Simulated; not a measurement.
# Cd_Al in Al2O3 (R-3c): charge-transition levels and formation energies

Aim: at which Fermi levels does Cd_Al in Al2O3 (R-3c) change its charge? The model is a cell of 80 host atoms with 1 Al taken out and 1 Cd put in.

Main program and level: unnamed code; place-levels on PBEsol runs: charge-transition levels and formation energies with image-charge correction and potential alignment at the atomic sites; PAW set soft_1.

**What experiment says.**

“Multi-petahertz electron interference in Cr:Al2O3 solid-state material” (2018, pmc:5906618) quotes from earlier work for Al2O3, alpha (corundum) (high-purity reference sample): band gap (optical band gap of host from absorption) 8.7 eV [literature value quoted for a high-purity sample; optical absorption edge, temperature …].

Most raw output is cut from this account.

### Step 1. The starting structure

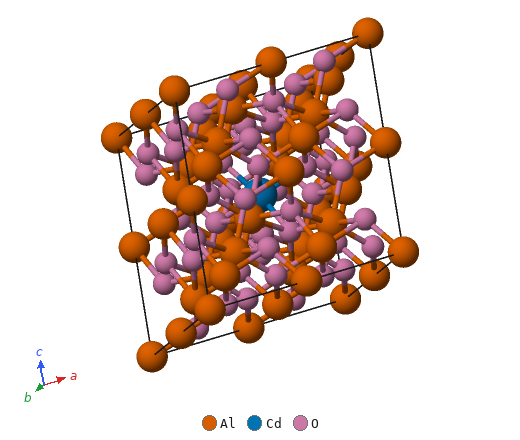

Start, viewed slightly off an axis; aluminium orange, cadmium blue, oxygen pink. Bonds to atoms that aren't drawn are left out. Some periodic images of atoms are drawn too.

The cell holds 80 atoms: 31 Al, 1 Cd and 48 O. Cell: a = 10.278 Å, b = 10.278 Å, c = 10.278 Å, α = 55.3°, β = 55.3°, γ = 55.3°. It derives from Al2O3 (space group R-3c). Nearest the centre at fractional (0.426, 0.426, 0.426): Cd2 at 0.00 Å, O49 at 1.86 Å, O20 at 1.86 Å, O26 at 1.86 Å, O47 at 1.97 Å, O25 at 1.97 Å, O18 at 1.97 Å, Al1 at 2.66 Å.

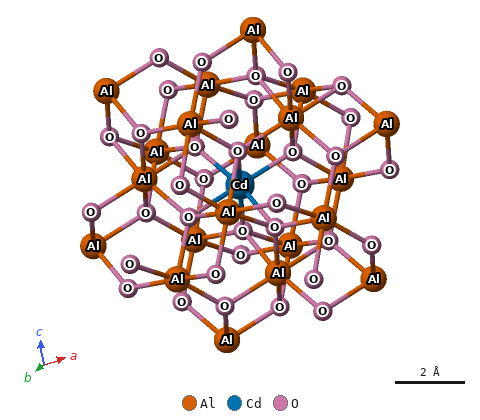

The atoms within 5 Å of the centre.

The host's dielectric constants go in as inputs: (3.29, 3.29, 3.26) for the electrons alone, (9.66, 9.66, 11.75) with the ions, from a response run on this crystal (DFPT, PBEsol) at that run's own cell.

The cell's shortest repeat is 9.5 Å.

### Step 2. Charge states

A transition level is the Fermi level at which two charge states cost the same, so each charge needs its own total energy, at its own relaxed structure.

Random displacements of about 0.05 Å break the site symmetry at the start, so that the relaxation can reach a distorted minimum if there is one. Forces are taken at one point at (¼, ¼, ¼). The cell holds 1 electron more than the neutral one, with a uniform background that keeps it neutral on the whole.

The sampling was tested on the host first: at the k-points planned (1x1x1 shifted 0.25 0.25 0.25) its energy lies 0.004 eV an atom from the dense-mesh value, under the bound of 0.02 eV set for this test; that bounds the host's error, not the defect's.

One state's input; the others differ in charge, spin, start and seed, and in occupations where the table says so.

qm1.relax/input.yaml reads:

```yaml
crystal:
  lattice:
    - [4.77330533, 2.75586912, 8.67524507]
    - [-4.77330533, 2.75586912, 8.67524507]
    - [0.0, -5.51173823, 8.67524507]
  atoms:
    - { symbol: Al, position: [0.3239766, 0.3239766, 0.3239766] }
    - { symbol: Cd, position: [0.4260234, 0.4260234, 0.4260234] }
[... 8 atom lines left out ...]
    - { symbol: Al, position: [0.3239766, 0.3239766, 0.8239766] }
[... 4 atom lines left out ...]
    - { symbol: O, position: [0.47208415, 0.125, 0.77791585] }
[... 1 atom line left out ...]
    - { symbol: O, position: [0.375, 0.22208415, 0.52791585] }
[... 1 atom line left out ...]
    - { symbol: O, position: [0.27791585, 0.47208415, 0.625] }
    - { symbol: Al, position: [0.3239766, 0.8239766, 0.3239766] }
[... 3 atom lines left out ...]
    - { symbol: O, position: [0.22208415, 0.52791585, 0.375] }
    - { symbol: O, position: [0.47208415, 0.625, 0.27791585] }
[... 2 atom lines left out ...]
    - { symbol: O, position: [0.125, 0.77791585, 0.47208415] }
[... 3 atom lines left out ...]
    - { symbol: Al, position: [0.0739766, 0.5739766, 0.5739766] }
[... 4 atom lines left out ...]
    - { symbol: O, position: [0.375, 0.72208415, 0.52791585] }
[... 2 atom lines left out ...]
    - { symbol: Al, position: [0.8239766, 0.3239766, 0.3239766] }
[... 5 atom lines left out ...]
    - { symbol: O, position: [0.52791585, 0.375, 0.22208415] }
[... 1 atom line left out ...]
    - { symbol: O, position: [0.625, 0.27791585, 0.47208415] }
    - { symbol: O, position: [0.77791585, 0.47208415, 0.125] }
[... 2 atom lines left out ...]
    - { symbol: Al, position: [0.5739766, 0.0739766, 0.5739766] }
[... 3 atom lines left out ...]
    - { symbol: O, position: [0.52791585, 0.375, 0.72208415] }
[... 5 atom lines left out ...]
    - { symbol: Al, position: [0.5739766, 0.5739766, 0.0739766] }
[... 1 atom line left out ...]
    - { symbol: O, position: [0.72208415, 0.52791585, 0.375] }
[... 14 atom lines left out ...]
    - { symbol: O, position: [0.77791585, 0.97208415, 0.625] }
  host:
    repeats: [2, 2, 2]
    atoms:
      - { symbol: Al, position: [0.6479532, 0.6479532, 0.6479532] }
      - { symbol: Al, position: [0.8520468, 0.8520468, 0.8520468] }
      # ... 8 more atoms of the perfect host
total_charge: -1
basis:
  ecutwfc: 420
  xc_grid: 2
hamiltonian:
  xc: pbesol
  pseudopotentials: { kind: paw, paw: { folder: soft_1 }, xc_functional: pbe }
kpoints:
  mp_grid: { grid: [1, 1, 1], shift: [0.25, 0.25, 0.25] }
scf:
  occupations: { method: fixed }
  max_iter: 100
output:
  forces: true
  charged_corrections:
    epsilon: [3.29, 3.29, 3.26]
    static_epsilon: [9.66, 9.66, 11.75]
    defect_position: [0.426023, 0.426023, 0.426023]
relax:
  f_tol: 0.02
  max_steps: 80
  random_displacement: { amplitude: 0.05, seed: 3971 }
checkpoint:
  write: "../qm1.relax.run"
  compress: false
  write_wavefunctions: true
  write_every: 100000
```

On the command line:

```sh
$ dft run input.yaml --threads 4 --pin off --max-ram 7536MiB --backend cpu --events-out ev --progress --plain --runs-dir out
```

The relaxed structure is kept and the sampling changed to a 2×2×2 shifted mesh.

The run of this state that the levels use, under PBEsol:

qm1.point/input.yaml reads:

```yaml
crystal:
  checkpoint: "../qm1.relax.run"
  host: checkpoint
total_charge: -1
basis:
  ecutwfc: 420
  xc_grid: 2
hamiltonian:
  xc: pbesol
  pseudopotentials: { kind: paw, paw: { folder: soft_1 }, xc_functional: pbe }
kpoints:
  mp_grid: { grid: [2, 2, 2], shift: [0.5, 0.5, 0.5] }
scf:
  occupations: { method: fermi_dirac, width: 0.01 }
  max_iter: 100
output:
  forces: true
  eigenvalues: true
  charged_corrections:
    epsilon: [3.29, 3.29, 3.26]
    static_epsilon: [9.66, 9.66, 11.75]
    defect_position: [0.426023, 0.426023, 0.426023]
  eigenstates: { localisation: true }
  populations: true
  band_densities: [{ bands: [v1, v1] }, { bands: [c1, c1] }]
  write_density: true
  write_potential: true
  volumetric_format: npy
checkpoint:
  read: "../qm1.relax.run"
  write: "../qm1.point.run"
  compress: false
  write_wavefunctions: false
  write_every: 100000
```

Relaxations under PBEsol at one point at (¼, ¼, ¼); times on 4 threads of Arm Neoverse V1, shared host:

```csv
charge,moment (μB),occupations,outcome,steps,largest displacement against the far atoms (Å),time
−1,0,fixed,converged,6,0.30,85 s
0,1,fixed,converged,6,0.26,2.5 min
+1,0,fixed,converged,6,0.24,66 s
+1,2,fixed,converged,5,0.23,1.8 min
```

Single points under PBEsol at a 2×2×2 shifted mesh; times on 4 threads of Arm Neoverse V1, shared host:

```csv
charge,moment (μB),occupations,outcome,time
−1,0,fermi-dirac,converged,71 s
0,1,fermi-dirac,converged,2.8 min
+1,0,fermi-dirac,converged,68 s
+1,2,fermi-dirac,converged,2.8 min
```

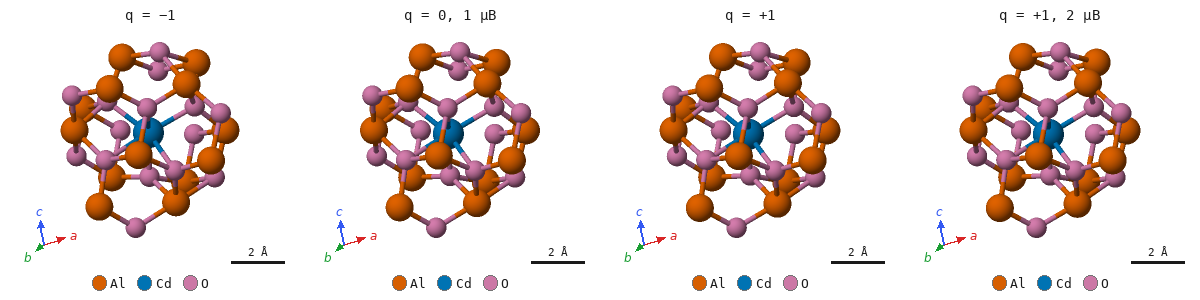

The structures near the centre after relaxation with PBEsol, by charge.

Distances (Å) from Cd2 to the nearest atoms after relaxation with PBEsol:

```csv
charge,moment (μB),1.,2.,3.,4.,5.,6.
−1,0,O 2.04,O 2.04,O 2.04,O 2.32,O 2.32,O 2.32
0,1,O 2.05,O 2.05,O 2.05,O 2.24,O 2.24,O 2.24
+1,0,O 2.05,O 2.05,O 2.05,O 2.19,O 2.19,O 2.19
+1,2,O 2.04,O 2.04,O 2.04,O 2.18,O 2.18,O 2.18
```

### Step 3. place-levels, PBEsol

A charged cell interacts with its images and the background, and its potential has another zero than the host's. place-levels removes the first by a point-charge model, screened by the static dielectric constant since the ions have relaxed around the charge, and the second by comparing potentials at atoms far from the defect.

The host is a run of the defect-free crystal in the same cutoffs, grids and k-points, so that basis and sampling errors cancel in part in the differences. The host is run in a cell of 10 atoms on a matching mesh. Its band edges are searched through the zone by a band path, so the gap is smaller than, or equal to, that on the mesh. Chemical potentials are energies per atom of Al (fcc) and Cd (hcp), run with the same functional and cutoff.

levels.point.yaml reads:

```yaml
host:
  run: host.point.run
states: [qm1.point.run, q0_M1.point.run, qp1.point.run, qp1_M2.point.run]
geometry_from:
  qm1.point.run: qm1.relax.run
  q0_M1.point.run: q0_M1.relax.run
  qp1.point.run: qp1.relax.run
  qp1_M2.point.run: qp1_M2.relax.run
  host.point.run: host.relax.run
chemical_potentials:
  Al:
    energy: -524.554572
    dataset: <sha256 of the dataset>
  Cd:
    energy: -8184.132561
    dataset: "<sha256 of the dataset>"
epsilon: [3.29, 3.29, 3.26]
static_epsilon: [9.66, 9.66, 11.75]
vertical:
  - { from: qm1.point.run, to: qm1.point_neutral.run }
  - { from: qp1.point.run, to: qp1.point_neutral.run }
  - { from: qp1_M2.point.run, to: qp1_M2.point_neutral.run }
```

On the command line:

```sh
$ dft place-levels levels.point.yaml -- --threads 4 --pin off --max-ram 7536MiB
```

Wall time 0.5 s (4 threads of Arm Neoverse V1, shared host).

Levels between the charges placed, in eV above the valence top:

```csv
,gap (eV),(+1/0),(0/−1)
PBEsol,6.04,0.34,0.95
```

Corrections by state:

```csv
charge,moment (μB),image terms and alignment (eV),band filling (eV),ε used,"over the lowest of its charge, as the program ranks them, band filling apart (eV)"
+1,2.0,0.496,-,"principal values (9.66, 9.66, 11.75)",0.000
0,1.0,0.000,-,-,0.000
−1,0.0,-0.064,-,"principal values (9.66, 9.66, 11.75)",0.000
+1,0.0,0.486,-,"principal values (9.66, 9.66, 11.75)",0.151
```

The charged structures listed were also run neutral, and place-levels reads from each pair, by the potential or the spins, how wide the charge is by which they differ; that can be the carrier of either run.

```csv
charge,rms radius (Å),spread where it is widest against the cell (Å),wide from (Å),reading
+1,3.0,1.71,1.36,wide
−1,3.1,1.78,1.36,wide
```

The neutral runs of these pairs need not share the spin of the lowest neutral state, and very wide values only mean spread over the cell.

From the program's caveats on the states, each cut to its opening words:

- charge +1 (2 μB): it parts from the run at its places by a charge that spreads by about 1.7 Å along one vector (1.4 Å or more is wide), by its potential at epsilon [3.29, 3.29, [...]
- charge 0 (1 μB): its alignment with the host at atomic sites is doubtful: the mean over the far sites moves by -0.0558 eV from their farther parts to their nearer, more than [...]
- charge 0 (1 μB): its displacements don't fall off away from the defect: farther atoms stand 0.011 Å off the host's places
- charge −1: it parts from the run at its places by a charge that spreads by about 1.8 Å along one vector (1.4 Å or more is wide), by its potential at epsilon [3.29, 3.29, [...]
- charge −1: its alignment with the host at atomic sites is doubtful: the mean over the far sites moves by -0.0719 eV from their farther parts to their nearer, more than [...]
- charge −1: its displacements don't fall off away from the defect: farther atoms stand 0.013 Å off the host's places
- charge +1: it parts from the run at its places by a charge that spreads by about 1.7 Å along one vector (1.4 Å or more is wide), by the spins about the atoms, where the [...]

The host's formation energy from the elements is -3.093 eV per atom; it sets how far the chemical potentials can move.

Limit set by the element alone; other compounds of these elements are not counted. Chemical potentials from the elements' reference states: Al 0.00 eV, O -5.15 eV, Cd 0.00 eV. Formation energies (Al-rich), with the Fermi level at the valence top and at the conduction bottom (gap 6.04 eV):

```csv
charge,at valence top (eV),at conduction bottom (eV),correction included (eV)
+1,7.73,13.77,0.50
0,8.07,8.07,0.00
−1,9.03,2.99,-0.06
```

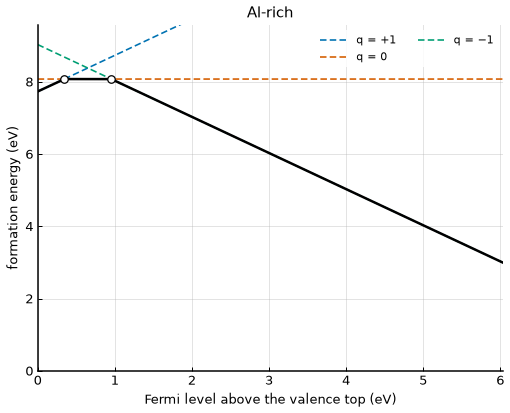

Formation energy against Fermi level; the thick line follows the lowest charge state and circles mark the transition levels.

Limit set by the element alone; other compounds of these elements are not counted. Chemical potentials from the elements' reference states: O 0.00 eV, Al -7.73 eV, Cd 0.00 eV. Formation energies (O-rich), with the Fermi level at the valence top and at the conduction bottom (gap 6.04 eV):

```csv
charge,at valence top (eV),at conduction bottom (eV),correction included (eV)
+1,0.00,6.04,0.50
0,0.34,0.34,0.00
−1,1.30,-4.74,-0.06
```

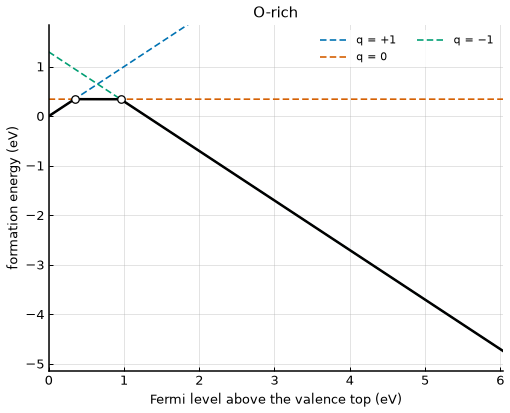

Formation energy against Fermi level; the thick line follows the lowest charge state and circles mark the transition levels.

### Step 4. The same at the relaxations' own k-points

The relaxations' own energies give the levels at their sampling, for comparison.

levels.relax_mesh.yaml reads:

```yaml
host:
  run: host.relax.run
states: [qm1.relax.run, q0_M1.relax.run, qp1.relax.run, qp1_M2.relax.run]
chemical_potentials:
  Al:
    energy: -524.554572
    dataset: <sha256 of the dataset>
  Cd:
    energy: -8184.132561
    dataset: "<sha256 of the dataset>"
```

On the command line:

```sh
$ dft place-levels levels.relax_mesh.yaml -- --threads 4 --pin off --max-ram 7536MiB
```

The job ended after 0.15 s (4 threads).

Levels between neighbouring charges, in eV above the valence top:

```csv
,gap (eV),(+1/0),(0/−1)
"one point at (¼, ¼, ¼)",6.04,0.37,0.97
a 2×2×2 shifted mesh,6.04,0.34,0.95
```

Going from one point at (¼, ¼, ¼) to a 2×2×2 shifted mesh moves the levels that carry no band-filling term by up to 0.03 eV and formation energies against the elements by up to 0.05 eV.

### Step 5. Outcome

* gap of the host: 6.04 eV (PBEsol)
* level (plus 1/0): 0.34 eV above the valence top
* level (0/minus 1): 0.95 eV above the valence top
* lowest of the charges placed, just above the valence top (0.02 eV): +1
* lowest of the charges placed, just below the conduction bottom (0.02 eV): −1
* lowest formation energy at mid-gap of the charges run, Al-rich: 6.01 eV
* lowest formation energy at mid-gap of the charges run, O-rich: -1.72 eV

In words: Of the charges placed (−1, 0 and +1), the lowest changes at 0.34 eV (+1/0) and 0.95 eV (0/−1) above the valence top, in a gap of 6.04 eV. (+1/0) lies nearer to a band edge than the share of the finite-size correction in it (0.50 eV), and that correction holds for a localised charge alone. Charges above +1 and below −1 were not placed, so these runs say nothing of levels that involve them. States placed: +1 at 2 μB and 0 μB; 0 at 1 μB; −1 at 0 μB. Other spin states or structures, where not listed, weren't placed. Cd is taken at its element; compounds, which aren't counted here, bound the chemical potentials and would shift these formation energies. Going from one point at (¼, ¼, ¼) to a 2×2×2 shifted mesh moves the levels that carry no band-filling term by up to 0.03 eV and formation energies against the elements by up to 0.05 eV. The program doubts the alignment of potentials for at least one state, a sign that the cell is small. Keep in mind: PBEsol makes the gap too small and tends to spread out bound carriers; where a gas molecule sets a chemical potential or the host's formation energy, its binding is uncorrected; spin–orbit coupling, which can matter with heavy atoms, is left out.

Computed beside measured:

| quantity | measured | PBEsol |
| --- | --- | --- |
| band gap (least gap of the host; the measured gap is an optical one, which needn't be the least gap) (eV) | 8.7 | 6.04 (-2.66 eV) |

Measured values from pmc:5906618 (2018).

How well it matches: The band gap is off by -2.66 eV: a clear miss. Local and semilocal functionals usually give gaps below the measured ones. An optical gap can lie under the band gap by the exciton's binding. Zero-point and thermal motion shift the measured gap.

[Logs are printed without paths, hosts, clocks, repeated set-up lines and the standing remarks that a program may print on its own settings, such as how far it seeks lower states.]

[Hosts, paths, dates, database ids (printed as entryN), source tags and the programs' standing remarks are cut or masked in the printed files.]

[Where a table of states has a column of steps, it counts the stored structures, which are thinned; the runs took as many ionic steps or more.]

[A defect's name tells the site on which it was built; relaxed atoms can leave that site.]

[For some hosts the program warned that the k-mesh of the response run may be too coarse for force constants and the static dielectric constant; such warnings are not shown here.]
